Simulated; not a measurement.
# The band structure of WS₂

A single layer of WS₂ with a hexagonal cell, 3.1 Å from its lowest to its highest nuclei, with a = 3.145 Å in the plane. The bands below were calculated with the LDA functional (a plane-wave cutoff of 420 eV and 10 × 10 × 1 k-points). Zero is the top of the valence band.

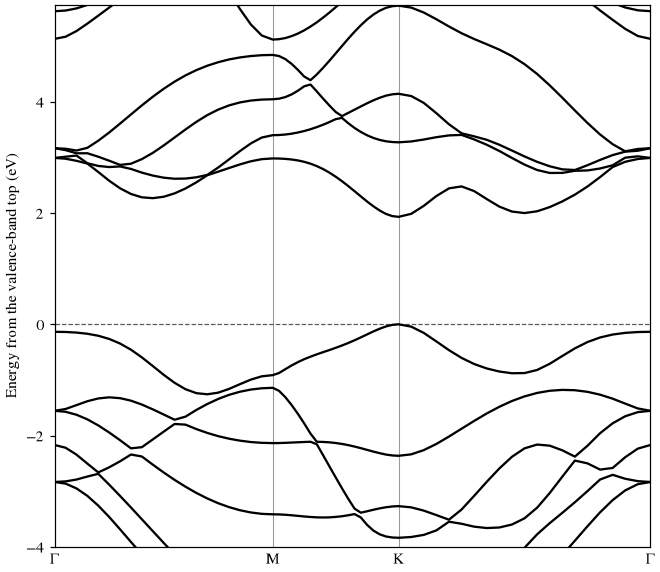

Both band edges lie at K on this path. The gap is 1.93 eV and direct on this path, to within 0.01 eV. LDA as a rule gives too small a gap, so the measured one is probably larger. Spin–orbit coupling is left out.

The run (SCF, optical response and bands, LDA, WS2, 3 atoms, k-mesh 10×10×1, cutoff 420 eV, dense mesh 21×21×1) took 23 s on 4 threads of Intel Xeon Platinum 8259CL at 2.50GHz (Skylake/Cascade Lake), shared host.
